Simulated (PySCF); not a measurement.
# C2H6S: single-point calculation

The run: single-point calculation of C2H6S, SMILES CCS. Method and program: wB97M-V/def2-SVPD, RKS (PySCF 2.14.0).

The geometry comes from this level: PBE0-D4/def2-TZVP.

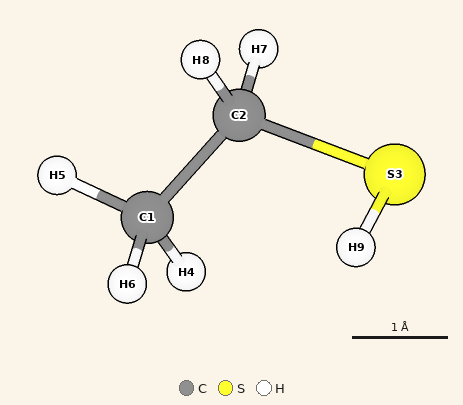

The structure as given in the input (ball-and-stick view, seen at a tilt; atoms are numbered from 1 in the order of the input). Bond lengths as drawn: C–C 1.51 Å, C–H 1.09 Å, C–S 1.81 Å and H–S 1.34 Å.

### Input file (calc.py)
```python
# CCS
from pyscf import gto, dft

mol = gto.Mole()
mol.atom = '''
C   -0.681060   0.352580  -0.582130
C    0.639520  -0.221900  -0.114960
S    0.539160  -1.132170   1.449440
H   -1.434960  -0.430450  -0.679020
H   -0.564240   0.844440  -1.552390
H   -1.058220   1.094540   0.125580
H    1.015160  -0.960450  -0.827390
H    1.403980   0.552440  -0.028340
H    0.140660  -0.099050   2.209210
'''
mol.basis = 'def2-svpd'
mol.max_memory = 1860
mol.charge = 0
mol.verbose = 4
mol.build()

mf = dft.RKS(mol)
mf.xc = 'wb97m-v'
mf.nlcgrids.level = 1
mf.conv_tol = 1e-10
mf.grids.level = 5
mf.kernel()
if not mf.converged:
    mf = mf.newton().run(mf.mo_coeff, mf.mo_occ)

energy = mf.e_tot
print(f'total energy: {energy:.8f} hartree')
```

Run as:
```bash
OMP_NUM_THREADS=1 python calc.py
```

### What the program printed
```
PySCF version 2.14.0

[INPUT] num. atoms = 9
[INPUT] num. electrons = 34
[INPUT] charge = 0
[INPUT] spin (= nelec alpha-beta = 2S) = 0
[INPUT] symmetry False subgroup None
[INPUT] Mole.unit = angstrom
[INPUT] Symbol           X                Y                Z      unit          X                Y                Z       unit  Magmom
[INPUT]  1 C     -0.681060000000   0.352580000000  -0.582130000000 AA   -1.287016874396   0.666279636999  -1.100066268893 Bohr   0.0
[INPUT]  2 C      0.639520000000  -0.221900000000  -0.114960000000 AA    1.208517651182  -0.419330227041  -0.217242915280 Bohr   0.0
[INPUT]  3 S      0.539160000000  -1.132170000000   1.449440000000 AA    1.018864737320  -2.139491226449   2.739044633990 Bohr   0.0
[INPUT]  4 H     -1.434960000000  -0.430450000000  -0.679020000000 AA   -2.711681399706  -0.813432610319  -1.283161833102 Bohr   0.0
[INPUT]  5 H     -0.564240000000   0.844440000000  -1.552390000000 AA   -1.066259068525   1.595760328628  -2.933591938514 Bohr   0.0
[INPUT]  6 H     -1.058220000000   1.094540000000   0.125580000000 AA   -1.999745979537   2.068380832381   0.237311806723 Bohr   0.0
[INPUT]  7 H      1.015160000000  -0.960450000000  -0.827390000000 AA    1.918374372613  -1.814987456339  -1.563540498204 Bohr   0.0
[INPUT]  8 H      1.403980000000   0.552440000000  -0.028340000000 AA    2.653137684367   1.043960300255  -0.053554838370 Bohr   0.0
[INPUT]  9 H      0.140660000000  -0.099050000000   2.209210000000 AA    0.265808876681  -0.187177372638   4.174801851650 Bohr   0.0

nuclear repulsion = 107.631681092105
number of shells = 51
number of NR pGTOs = 165
number of NR cGTOs = 115
basis = def2-svpd
ecp = {}

******** <class 'pyscf.dft.rks.RKS'> ********
method = RKS
initial guess = minao
damping factor = 0
level_shift factor = 0
DIIS = <class 'pyscf.scf.diis.CDIIS'>
diis_start_cycle = 1
diis_space = 8
diis_damp = 0
SCF conv_tol = 1e-10
SCF conv_tol_grad = None
SCF max_cycles = 50
direct_scf = True
direct_scf_tol = 1e-13
XC library pyscf.dft.libxc version 7.0.0
    S. Lehtola, C. Steigemann, M. J.T. Oliveira, and M. A.L. Marques.,  SoftwareX 7, 1–5 (2018)
XC functionals = wb97m-v
radial grids:
    Treutler-Ahlrichs [JCP 102, 346 (1995); DOI:10.1063/1.469408] (M4) radial grids

becke partition: Becke, JCP 88, 2547 (1988); DOI:10.1063/1.454033
pruning grids: <function nwchem_prune>
grids dens level: 5
symmetrized grids: False
atomic radii adjust function: <function treutler_atomic_radii_adjust>
** Following is NLC and NLC Grids **
NLC functional = wb97m-v
radial grids:
    Treutler-Ahlrichs [JCP 102, 346 (1995); DOI:10.1063/1.469408] (M4) radial grids

becke partition: Becke, JCP 88, 2547 (1988); DOI:10.1063/1.454033
pruning grids: <function nwchem_prune>
grids dens level: 1
symmetrized grids: False
atomic radii adjust function: <function treutler_atomic_radii_adjust>
small_rho_cutoff = 0
Set gradient conv threshold to 1e-05
Initial guess from minao.
tot grids = 270248
tot grids = 31512
init E= -477.902773462063
  HOMO = -0.291379413089841  LUMO = 0.0129189076625775  gap/eV = 8.28038
cycle= 1 E= -477.742089853422  delta_E= 0.161  |g|= 0.214  |ddm|= 3.27
  HOMO = -0.313489472576495  LUMO = 0.051053562832224  gap/eV = 9.91972
cycle= 2 E= -477.755479630864  delta_E= -0.0134  |g|= 0.135  |ddm|= 0.554
  HOMO = -0.33244652247005  LUMO = 0.0545004299115073  gap/eV = 10.52936
cycle= 3 E= -477.760121275364  delta_E= -0.00464  |g|= 0.0235  |ddm|= 0.247
  HOMO = -0.334307613666536  LUMO = 0.0545299528644247  gap/eV = 10.58081
cycle= 4 E= -477.760313927897  delta_E= -0.000193  |g|= 0.01  |ddm|= 0.0513
  HOMO = -0.333365096833137  LUMO = 0.054759813095187  gap/eV = 10.56142
cycle= 5 E= -477.760347233886  delta_E= -3.33e-05  |g|= 0.00207  |ddm|= 0.0218
  HOMO = -0.333669405060748  LUMO = 0.054684079849677  gap/eV = 10.56764
cycle= 6 E= -477.76034954024  delta_E= -2.31e-06  |g|= 0.00059  |ddm|= 0.00651
  HOMO = -0.333655046955032  LUMO = 0.0546981408683456  gap/eV = 10.56763
cycle= 7 E= -477.760349751498  delta_E= -2.11e-07  |g|= 0.000179  |ddm|= 0.0019
  HOMO = -0.33365857539171  LUMO = 0.0546957495201359  gap/eV = 10.56766
cycle= 8 E= -477.760349766954  delta_E= -1.55e-08  |g|= 5.31e-05  |ddm|= 0.000503
  HOMO = -0.333667840144986  LUMO = 0.0546965822483907  gap/eV = 10.56793
cycle= 9 E= -477.760349768396  delta_E= -1.44e-09  |g|= 1.25e-05  |ddm|= 0.000147
  HOMO = -0.333665684216446  LUMO = 0.0546968912340335  gap/eV = 10.56788
cycle= 10 E= -477.760349768479  delta_E= -8.22e-11  |g|= 3.16e-06  |ddm|= 3.25e-05
  HOMO = -0.333666424898989  LUMO = 0.0546968091372175  gap/eV = 10.56790
```

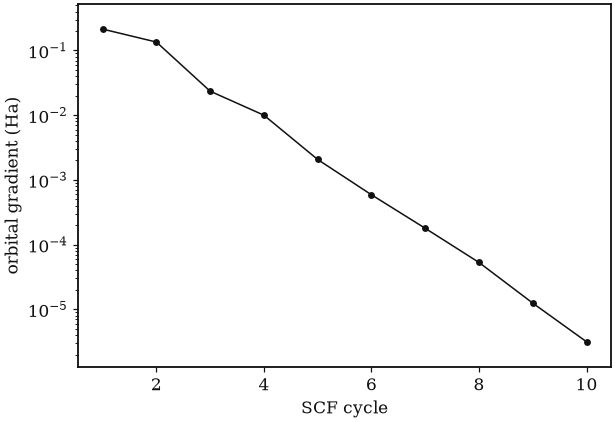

Convergence of the self-consistent field: orbital gradient against the SCF cycle. The residual falls at every step.

```
Extra cycle  E= -477.760349768484  delta_E= -5.68e-12  |g|= 1.43e-06  |ddm|= 1.04e-05
converged SCF energy = -477.760349768484
total energy: -477.76034977 hartree
```

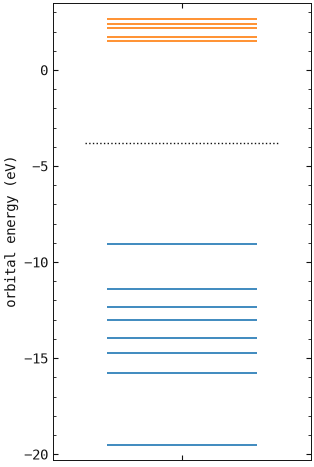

Orbital energies near the frontier; the dotted line parts filled from empty levels, and levels within 0.02 eV of each other stand side by side. Highest filled −9.08 eV, lowest empty 1.49 eV, 10.57 eV apart.

### Results in brief

- outcome: converged
- total energy: −477.760350 hartree
- basis functions: 115
- HOMO: −9.08 eV
- LUMO: 1.49 eV
- dipole moment: 1.71 D
- hardware: 1 thread of Arm Neoverse V2, 24 GiB of memory available, shared host
- wall time: 95 s
- peak memory: 0.68 GiB
